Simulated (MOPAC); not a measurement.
# PM6 run of C4H11N (isobutylamine)

We compute a geometry optimisation of C4H11N (isobutylamine). 

The calculation is run with MOPAC 23.2.5.

6 further runs of the same task are left out: 6 set aside as unsound or not needed.

**Experimental background.**

From CRC Handbook of Chemistry and Physics, for the gas at 298.15 K: heat of formation -23.6 kcal/mol.

How close the calculation comes is told below.

### Step 1. Starting point

C4H11N: 16 atoms, total charge 0, spin state singlet. SMILES: `CC(C)CN`. All atoms were displaced at random from a relaxed shape. The run starts from this shape.

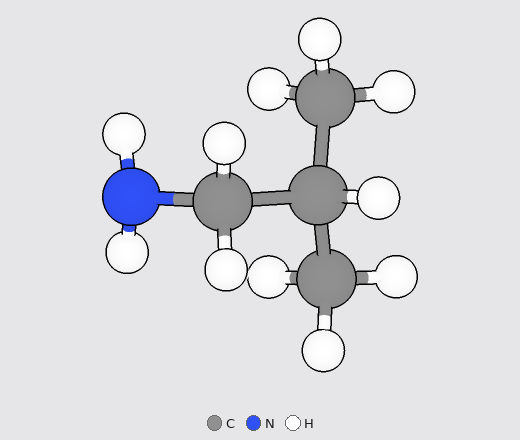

The structure, seen from a chosen angle (carbon grey, nitrogen blue, hydrogen white).

### Step 2. A geometry optimisation at PM6

c4h11n.mop

```
MULLIK CYCLES=300 EF GNORM=0.02 DISP PRECISE PM6 AUX(PRECISION=6) T=10M THREADS=1
C4H11N optimise

C      0.539340 1     0.654007 1    -1.309253 1
C      0.424511 1    -0.463890 1    -0.265471 1
C     -0.905305 1    -1.188886 1    -0.427496 1
C      0.594308 1     0.092149 1     1.166266 1
N     -0.363503 1     1.071976 1     1.635165 1
H      1.494929 1     1.150660 1    -1.183757 1
H     -0.239495 1     1.387118 1    -1.214290 1
H      0.474652 1     0.260562 1    -2.314620 1
H      1.233593 1    -1.158464 1    -0.458559 1
H     -0.993871 1    -2.026165 1     0.307086 1
H     -0.987541 1    -1.634168 1    -1.420802 1
H     -1.756720 1    -0.511720 1    -0.291894 1
H      0.594808 1    -0.777598 1     1.843663 1
H      1.593013 1     0.518817 1     1.233697 1
H     -0.359955 1     1.897004 1     1.074343 1
H     -1.307589 1     0.679647 1     1.614158 1
```

Run with:

```bash
$ mopac c4h11n.mop
```

c4h11n.out:

```text
MOPAC v23.2.5
PM6 CALCULATION RESULTS

 *  PM6        - The PM6 Hamiltonian to be used
 *  PRECISE    - TIGHTER CRITERIA TO BE USED
 *  EF         - USE EF ROUTINE FOR MINIMUM SEARCH
 *  THREADS=1  - MULTI-THREADING NOT USED
 *  CYCLES=    - DO A MAXIMUM OF 300 STEPS
 *  GNORM      - EXIT WHEN GRADIENT NORM DROPS BELOW 0.020
 *  AUX        - OUTPUT AUXILIARY INFORMATION
 *  DISP       - PRINT DISPERSION AND HYDROGEN BOND ENERGIES
 *  MULLIK     - THE MULLIKEN ANALYSIS TO BE PERFORMED
MULLIK CYCLES=300 EF GNORM=0.02 DISP PRECISE PM6 AUX(PRECISION=6) T=10M THREADS=1
 C4H11N optimise

   ATOM   CHEMICAL          X               Y               Z
  NUMBER   SYMBOL      (ANGSTROMS)     (ANGSTROMS)     (ANGSTROMS)

     1       C          0.53934000  *   0.65400700  *  -1.30925300  *
     2       C          0.42451100  *  -0.46389000  *  -0.26547100  *
     3       C         -0.90530500  *  -1.18888600  *  -0.42749600  *
     4       C          0.59430800  *   0.09214900  *   1.16626600  *
     5       N         -0.36350300  *   1.07197600  *   1.63516500  *
     6       H          1.49492900  *   1.15066000  *  -1.18375700  *
     7       H         -0.23949500  *   1.38711800  *  -1.21429000  *
     8       H          0.47465200  *   0.26056200  *  -2.31462000  *
     9       H          1.23359300  *  -1.15846400  *  -0.45855900  *
    10       H         -0.99387100  *  -2.02616500  *   0.30708600  *
    11       H         -0.98754100  *  -1.63416800  *  -1.42080200  *
    12       H         -1.75672000  *  -0.51172000  *  -0.29189400  *
    13       H          0.59480800  *  -0.77759800  *   1.84366300  *
    14       H          1.59301300  *   0.51881700  *   1.23369700  *
    15       H         -0.35995500  *   1.89700400  *   1.07434300  *
    16       H         -1.30758900  *   0.67964700  *   1.61415800  *

          CARTESIAN COORDINATES

    NO.       ATOM           X           Y           Z

     1         C          0.5393      0.6540     -1.3093
     2         C          0.4245     -0.4639     -0.2655
     3         C         -0.9053     -1.1889     -0.4275
     4         C          0.5943      0.0921      1.1663
     5         N         -0.3635      1.0720      1.6352
     6         H          1.4949      1.1507     -1.1838
     7         H         -0.2395      1.3871     -1.2143
     8         H          0.4747      0.2606     -2.3146
     9         H          1.2336     -1.1585     -0.4586
    10         H         -0.9939     -2.0262      0.3071
    11         H         -0.9875     -1.6342     -1.4208
    12         H         -1.7567     -0.5117     -0.2919
    13         H          0.5948     -0.7776      1.8437
    14         H          1.5930      0.5188      1.2337
    15         H         -0.3600      1.8970      1.0743
    16         H         -1.3076      0.6796      1.6142

           Empirical Formula: C4 H11 N  =    16 atoms

      MOLECULAR POINT GROUP   :   Cs

      RHF CALCULATION, NO. OF DOUBLY OCCUPIED LEVELS = 16

          Geometry optimization using EF

          DIAGONAL MATRIX USED AS START HESSIAN

 CYCLE:     1 TIME:   0.008 TIME LEFT: 10.00M  GRAD.:    65.184 HEAT: -19.10429
 CYCLE:     2 TIME:   0.008 TIME LEFT: 10.00M  GRAD.:    54.271 HEAT: -20.08490
 CYCLE:     3 TIME:   0.008 TIME LEFT: 10.00M  GRAD.:    50.963 HEAT: -20.19901
 CYCLE:     4 TIME:   0.000 TIME LEFT: 10.00M  GRAD.:    20.444 HEAT: -21.15998
 CYCLE:     5 TIME:   0.008 TIME LEFT: 10.00M  GRAD.:    14.740 HEAT: -21.30111
 CYCLE:     6 TIME:   0.008 TIME LEFT: 10.00M  GRAD.:     8.706 HEAT: -21.36610
 CYCLE:     7 TIME:   0.008 TIME LEFT: 10.00M  GRAD.:     6.817 HEAT: -21.38891
 CYCLE:     8 TIME:   0.008 TIME LEFT: 10.00M  GRAD.:     4.938 HEAT: -21.40847
 CYCLE:     9 TIME:   0.008 TIME LEFT: 10.00M  GRAD.:     3.764 HEAT: -21.41908
 CYCLE:    10 TIME:   0.000 TIME LEFT: 10.00M  GRAD.:     4.520 HEAT: -21.42256
 CYCLE:    11 TIME:   0.008 TIME LEFT: 10.00M  GRAD.:     3.142 HEAT: -21.42975
 CYCLE:    12 TIME:   0.000 TIME LEFT: 10.00M  GRAD.:     3.328 HEAT: -21.43122
 CYCLE:    13 TIME:   0.008 TIME LEFT: 10.00M  GRAD.:     1.491 HEAT: -21.43596
 CYCLE:    14 TIME:   0.000 TIME LEFT: 10.00M  GRAD.:     1.546 HEAT: -21.43751
 CYCLE:    15 TIME:   0.008 TIME LEFT: 10.00M  GRAD.:     1.264 HEAT: -21.43986
 CYCLE:    16 TIME:   0.008 TIME LEFT: 10.00M  GRAD.:     0.842 HEAT: -21.44220
 CYCLE:    17 TIME:   0.000 TIME LEFT: 10.00M  GRAD.:     0.863 HEAT: -21.44303
 CYCLE:    18 TIME:   0.008 TIME LEFT: 10.00M  GRAD.:     0.744 HEAT: -21.44392
 CYCLE:    19 TIME:   0.000 TIME LEFT: 10.00M  GRAD.:     0.430 HEAT: -21.44460
 CYCLE:    20 TIME:   0.008 TIME LEFT: 10.00M  GRAD.:     0.403 HEAT: -21.44510
 CYCLE:    21 TIME:   0.008 TIME LEFT: 10.00M  GRAD.:     0.417 HEAT: -21.44549
 CYCLE:    22 TIME:   0.000 TIME LEFT: 10.00M  GRAD.:     0.467 HEAT: -21.44620
 CYCLE:    23 TIME:   0.008 TIME LEFT: 10.00M  GRAD.:     0.515 HEAT: -21.44678
 CYCLE:    24 TIME:   0.000 TIME LEFT: 10.00M  GRAD.:     0.599 HEAT: -21.44754
 CYCLE:    25 TIME:   0.008 TIME LEFT: 10.00M  GRAD.:     0.692 HEAT: -21.44849
 CYCLE:    26 TIME:   0.000 TIME LEFT: 10.00M  GRAD.:     0.796 HEAT: -21.44975
 CYCLE:    27 TIME:   0.008 TIME LEFT: 10.00M  GRAD.:     0.802 HEAT: -21.45116
 CYCLE:    28 TIME:   0.008 TIME LEFT: 10.00M  GRAD.:     0.704 HEAT: -21.45238
 CYCLE:    29 TIME:   0.000 TIME LEFT: 10.00M  GRAD.:     0.582 HEAT: -21.45325
 CYCLE:    30 TIME:   0.008 TIME LEFT: 10.00M  GRAD.:     0.464 HEAT: -21.45388
 CYCLE:    31 TIME:   0.000 TIME LEFT: 10.00M  GRAD.:     0.362 HEAT: -21.45434
 CYCLE:    32 TIME:   0.008 TIME LEFT: 10.00M  GRAD.:     0.263 HEAT: -21.45462
 CYCLE:    33 TIME:   0.008 TIME LEFT: 10.00M  GRAD.:     0.204 HEAT: -21.45477
 CYCLE:    34 TIME:   0.000 TIME LEFT: 10.00M  GRAD.:     0.201 HEAT: -21.45488
 CYCLE:    35 TIME:   0.008 TIME LEFT: 10.00M  GRAD.:     0.228 HEAT: -21.45501
 CYCLE:    36 TIME:   0.008 TIME LEFT: 10.00M  GRAD.:     0.242 HEAT: -21.45514
 CYCLE:    37 TIME:   0.000 TIME LEFT: 10.00M  GRAD.:     0.203 HEAT: -21.45526
 CYCLE:    38 TIME:   0.008 TIME LEFT: 10.00M  GRAD.:     0.150 HEAT: -21.45531
 CYCLE:    39 TIME:   0.008 TIME LEFT: 10.00M  GRAD.:     0.153 HEAT: -21.45539
 CYCLE:    40 TIME:   0.000 TIME LEFT: 10.00M  GRAD.:     0.109 HEAT: -21.45542
 CYCLE:    41 TIME:   0.008 TIME LEFT: 10.00M  GRAD.:     0.082 HEAT: -21.45546
 CYCLE:    42 TIME:   0.000 TIME LEFT: 10.00M  GRAD.:     0.100 HEAT: -21.45549
 CYCLE:    43 TIME:   0.008 TIME LEFT: 10.00M  GRAD.:     0.101 HEAT: -21.45551
 CYCLE:    44 TIME:   0.000 TIME LEFT: 10.00M  GRAD.:     0.100 HEAT: -21.45555
 CYCLE:    45 TIME:   0.008 TIME LEFT: 10.00M  GRAD.:     0.094 HEAT: -21.45558
 CYCLE:    46 TIME:   0.008 TIME LEFT: 10.00M  GRAD.:     0.081 HEAT: -21.45561
 CYCLE:    47 TIME:   0.000 TIME LEFT: 10.00M  GRAD.:     0.057 HEAT: -21.45561
 CYCLE:    48 TIME:   0.008 TIME LEFT: 10.00M  GRAD.:     0.053 HEAT: -21.45562
 CYCLE:    49 TIME:   0.000 TIME LEFT: 10.00M  GRAD.:     0.037 HEAT: -21.45563
 CYCLE:    50 TIME:   0.008 TIME LEFT: 10.00M  GRAD.:     0.043 HEAT: -21.45563
 CYCLE:    51 TIME:   0.008 TIME LEFT: 10.00M  GRAD.:     0.047 HEAT: -21.45564
 CYCLE:    52 TIME:   0.000 TIME LEFT: 10.00M  GRAD.:     0.041 HEAT: -21.45564
 CYCLE:    53 TIME:   0.008 TIME LEFT: 10.00M  GRAD.:     0.057 HEAT: -21.45565
 CYCLE:    54 TIME:   0.008 TIME LEFT: 10.00M  GRAD.:     0.116 HEAT: -21.45568
 CYCLE:    55 TIME:   0.000 TIME LEFT: 10.00M  GRAD.:     0.097 HEAT: -21.45570
 CYCLE:    56 TIME:   0.008 TIME LEFT: 10.00M  GRAD.:     0.095 HEAT: -21.45570
 CYCLE:    57 TIME:   0.008 TIME LEFT: 10.00M  GRAD.:     0.029 HEAT: -21.45572
 CYCLE:    58 TIME:   0.000 TIME LEFT: 10.00M  GRAD.:     0.030 HEAT: -21.45573
 CYCLE:    59 TIME:   0.008 TIME LEFT: 10.00M  GRAD.:     0.026 HEAT: -21.45574
 CYCLE:    60 TIME:   0.000 TIME LEFT: 10.00M  GRAD.:     0.015 HEAT: -21.45575

     GRADIENT =  0.01543 IS LESS THAN CUTOFF =  0.02000

 -------------------------------------------------------------------------------
 MULLIK CYCLES=300 EF GNORM=0.02 DISP PRECISE PM6 AUX(PRECISION=6) T=10M THREADS=1
 C4H11N optimise

     GEOMETRY OPTIMISED USING EIGENVECTOR FOLLOWING (EF).
     SCF FIELD WAS ACHIEVED

                              PM6 CALCULATION

          FINAL HEAT OF FORMATION =        -21.45575 KCAL/MOL =     -89.77084 KJ/MOL

          TOTAL ENERGY            =     -18905.03123 KCAL/MOL = ELECTRONIC ENERGY + CORE-CORE REPULSION
          ENERGY OF ATOMS         =      18883.57548 KCAL/MOL
                              SUM =        -21.45575 KCAL/MOL
          DISPERSION ENERGY       =          0.00000 KCAL/MOL
                              SUM =        -21.45575 KCAL/MOL = FINAL HEAT OF FORMATION

          TOTAL ENERGY            =       -819.79974 EV
          ELECTRONIC ENERGY       =      -3558.12240 EV
          CORE-CORE REPULSION     =       2738.32265 EV
          COSMO AREA              =        126.77 SQUARE ANGSTROMS
          COSMO VOLUME            =        118.13 CUBIC ANGSTROMS

          GRADIENT NORM           =          0.01543          =       0.00386 PER ATOM
          IONIZATION POTENTIAL    =          9.291985 EV
          HOMO LUMO ENERGIES (EV) =         -9.292  3.654
          NO. OF FILLED LEVELS    =         16
          MOLECULAR WEIGHT        =         73.1376         POINT GROUP:  Cs

          MOLECULAR DIMENSIONS (Angstroms)

            Atom       Atom       Distance
            H    16    H     8     4.36462
            H    11    H    14     4.06735
            H     7    H    13     3.13488

          SCF CALCULATIONS        =         67

          WALL-CLOCK TIME         =      0.320 SECONDS
          COMPUTATION TIME        =      0.247 SECONDS

   ATOM   CHEMICAL          X               Y               Z
  NUMBER   SYMBOL      (ANGSTROMS)     (ANGSTROMS)     (ANGSTROMS)

     1       C          0.54392209  *   0.66485005  *  -1.30838054  *
     2       C          0.41966391  *  -0.45942994  *  -0.27516663  *
     3       C         -0.91642322  *  -1.19416462  *  -0.42354501  *
     4       C          0.61788909  *   0.07167261  *   1.16763444  *
     5       N         -0.37092429  *   1.07220224  *   1.64424851  *
     6       H          1.48383598  *   1.21541938  *  -1.19093535  *
     7       H         -0.27417228  *   1.38824444  *  -1.23113661  *
     8       H          0.52315640  *   0.26647566  *  -2.32919488  *
     9       H          1.24220220  *  -1.19622995  *  -0.46571878  *
    10       H         -1.02815340  *  -1.97985476  *   0.33180672  *
    11       H         -0.99697150  *  -1.67147674  *  -1.40684627  *
    12       H         -1.77195445  *  -0.51812149  *  -0.32566901  *
    13       H          0.60436796  *  -0.78262824  *   1.88077183  *
    14       H          1.62932750  *   0.52716981  *   1.25776819  *
    15       H         -0.37044479  *   1.88664513  *   1.03672752  *
    16       H         -1.30981217  *   0.68528716  *   1.60968482  *

                             CARTESIAN COORDINATES

   1    C        0.543922094     0.664850052    -1.308380539
   2    C        0.419663913    -0.459429937    -0.275166631
   3    C       -0.916423216    -1.194164617    -0.423545015
   4    C        0.617889091     0.071672613     1.167634442
   5    N       -0.370924292     1.072202235     1.644248507
   6    H        1.483835985     1.215419376    -1.190935348
   7    H       -0.274172283     1.388244438    -1.231136614
   8    H        0.523156402     0.266475660    -2.329194875
   9    H        1.242202204    -1.196229954    -0.465718781
  10    H       -1.028153400    -1.979854765     0.331806723
  11    H       -0.996971500    -1.671476739    -1.406846269
  12    H       -1.771954453    -0.518121492    -0.325669011
  13    H        0.604367959    -0.782628242     1.880771834
  14    H        1.629327497     0.527169808     1.257768185
  15    H       -0.370444792     1.886645129     1.036727519
  16    H       -1.309812170     0.685287163     1.609684825

           Empirical Formula: C4 H11 N  =    16 atoms

      MOLECULAR POINT GROUP   :   Cs

                  EIGENVALUES
 -30.98144 -27.78297 -24.36842 -23.42643 -19.37482 -16.89946 -15.98270 -15.37558
 -14.35829 -14.09626 -13.30878 -12.52506 -12.24283 -11.74784 -11.73006  -9.29199
   3.65420   3.96591   4.06121   4.51204   5.55311   5.59935   5.77064   5.77186
   5.82791   5.99615   6.10127   6.45189   6.74064   6.77824   7.16177

              NET ATOMIC CHARGES AND DIPOLE CONTRIBUTIONS

  ATOM NO.   TYPE          CHARGE      No. of ELECS.   s-Pop       p-Pop
    1          C          -0.493604        4.4936     1.08710     3.40651
    2          C          -0.034928        4.0349     1.08676     2.94817
    3          C          -0.493634        4.4936     1.08709     3.40654
    4          C          -0.179341        4.1793     1.09918     3.08016
    5          N          -0.504027        5.5040     1.60510     3.89893
    6          H           0.151225        0.8488     0.84877
    7          H           0.147856        0.8521     0.85214
    8          H           0.152111        0.8479     0.84789
    9          H           0.117669        0.8823     0.88233
   10          H           0.151226        0.8488     0.84877
   11          H           0.152119        0.8479     0.84788
   12          H           0.147864        0.8521     0.85214
   13          H           0.140616        0.8594     0.85938
   14          H           0.140668        0.8593     0.85933
   15          H           0.202094        0.7979     0.79791
   16          H           0.202085        0.7979     0.79792
 DIPOLE           X         Y         Z       TOTAL
 POINT-CHG.     0.290    -0.641    -0.868     1.117
 HYBRID        -0.617    -0.046    -1.109     1.270
 SUM           -0.327    -0.687    -1.977     2.118

          ATOMIC ORBITAL ELECTRON POPULATIONS

     Atom    s        px        py        pz
    1  C   1.08710   1.17146   1.11340   1.12164
    2  C   1.08676   1.00154   0.98995   0.95668
    3  C   1.08709   1.08794   1.14458   1.17402
    4  C   1.09918   1.03487   1.03660   1.00869
    5  N   1.60510   1.16587   1.15941   1.57366
    6  H   0.84877
    7  H   0.85214
    8  H   0.84789
    9  H   0.88233
   10  H   0.84877
   11  H   0.84788
   12  H   0.85214
   13  H   0.85938
   14  H   0.85933
   15  H   0.79791
   16  H   0.79792

           MULLIKEN POPULATION ANALYSIS

        MULLIKEN POPULATIONS AND CHARGES

      NO.  ATOM   POPULATION      CHARGE
        1    C     4.625708     -0.625708
        2    C     4.064210     -0.064210
        3    C     4.625750     -0.625750
        4    C     4.240833     -0.240833
        5    N     5.636909     -0.636909
        6    H     0.805897      0.194103
        7    H     0.809996      0.190004
        8    H     0.804894      0.195106
        9    H     0.845336      0.154664
       10    H     0.805896      0.194104
       11    H     0.804885      0.195115
       12    H     0.809985      0.190015
       13    H     0.817374      0.182626
       14    H     0.817311      0.182689
       15    H     0.742503      0.257497
       16    H     0.742514      0.257486

          Chemical-Potential Equalization

          Energy                    =  -1.9551707323721264   kcal/mol
          Pot(1)                    =   0.0800824599767773   eV
          Dipole correction(1)      =   0.0134983621685620   au

 *                    *
 * JOB ENDED NORMALLY *
 *                    *

 TOTAL JOB TIME:             0.33 SECONDS

 == MOPAC DONE ==
```

It took 0.34 s on 1 thread of Arm Neoverse N1, shared host.

Steps, from the record of the run:

```csv
step,energy from the first frame kept (eV),largest force (eV/Å)
0,0.0000,1.3619
3,-0.0891,0.5319
6,-0.0991,0.1720
9,-0.1005,0.1171
12,-0.1011,0.0360
15,-0.1014,0.0150
18,-0.1015,0.0076
21,-0.1016,0.0089
24,-0.1017,0.0131
27,-0.1018,0.0147
30,-0.1019,0.0064
33,-0.1019,0.0034
36,-0.1019,0.0033
39,-0.1020,0.0024
42,-0.1020,0.0027
45,-0.1020,0.0018
48,-0.1020,0.0007
51,-0.1020,0.0007
54,-0.1020,0.0018
57,-0.1020,0.0006
59,-0.1020,0.0003
```

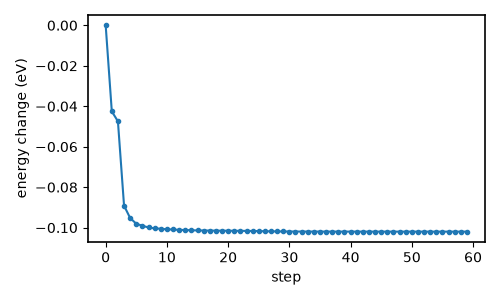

Energy along the run.

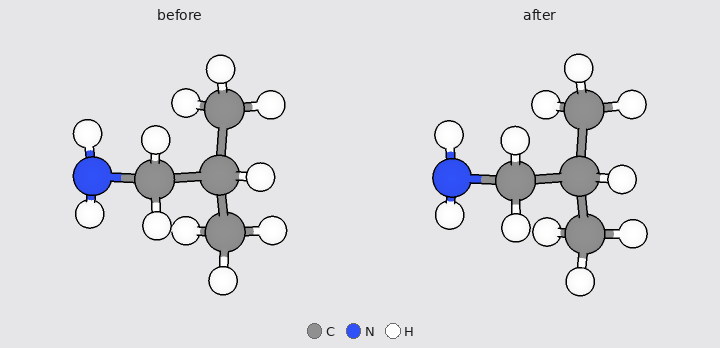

Before and after, at one scale.

After the run. Bond lengths: C1–C2 1.532 Å, C2–C3 1.532 Å, C2–C4 1.550 Å, C4–N5 1.485 Å, C1–H6 1.096 Å, C1–H7 1.095 Å, C1–H8 1.096 Å, C2–H9 1.121 Å, C3–H10 1.096 Å, C3–H11 1.096 Å, C3–H12 1.095 Å, C4–H13 1.113 Å, C4–H14 1.113 Å, N5–H15 1.016 Å, N5–H16 1.016 Å. Some angles: C1–C2–C3 110.9°, C1–C2–C4 111.5°, C3–C2–C4 111.5°, C2–C4–N5 116.4°, C1–C2–H9 108.0°, C3–C2–H9 108.0°, C4–C2–H9 106.8°, C2–C1–H6 111.5°, C2–C1–H7 112.1°, C2–C1–H8 111.1°.

### Step 3. Results

At PM6:

| quantity | value |
| --- | --- |
| total energy at the end | -30.12708 Eh |
| dipole moment | 2.12 D |
| HOMO energy | -9.29 eV |
| LUMO energy | 3.65 eV |
| HOMO–LUMO gap | 12.95 eV |
| heat of formation | -21.5 kcal/mol |

What this shows: At the final geometry: Bond lengths: C1–C2 1.532 Å, C2–C3 1.532 Å, C2–C4 1.550 Å, C4–N5 1.485 Å, C1–H6 1.096 Å, C1–H7 1.095 Å, C1–H8 1.096 Å, C2–H9 1.121 Å, C3–H10 1.096 Å, C3–H11 1.096 Å, C3–H12 1.095 Å, C4–H13 1.113 Å, C4–H14 1.113 Å, N5–H15 1.016 Å, N5–H16 1.016 Å. Some angles: C1–C2–C3 110.9°, C1–C2–C4 111.5°, C3–C2–C4 111.5°, C2–C4–N5 116.4°, C1–C2–H9 108.0°, C3–C2–H9 108.0°, C4–C2–H9 106.8°, C2–C1–H6 111.5°, C2–C1–H7 112.1°, C2–C1–H8 111.1°. The optimisation took 59 steps and changed the energy by -0.102 eV. The measured heat of formation at 298 K is -23.6 kcal/mol (CRC Handbook of Chemistry and Physics); the method is off by +2.1 kcal/mol.
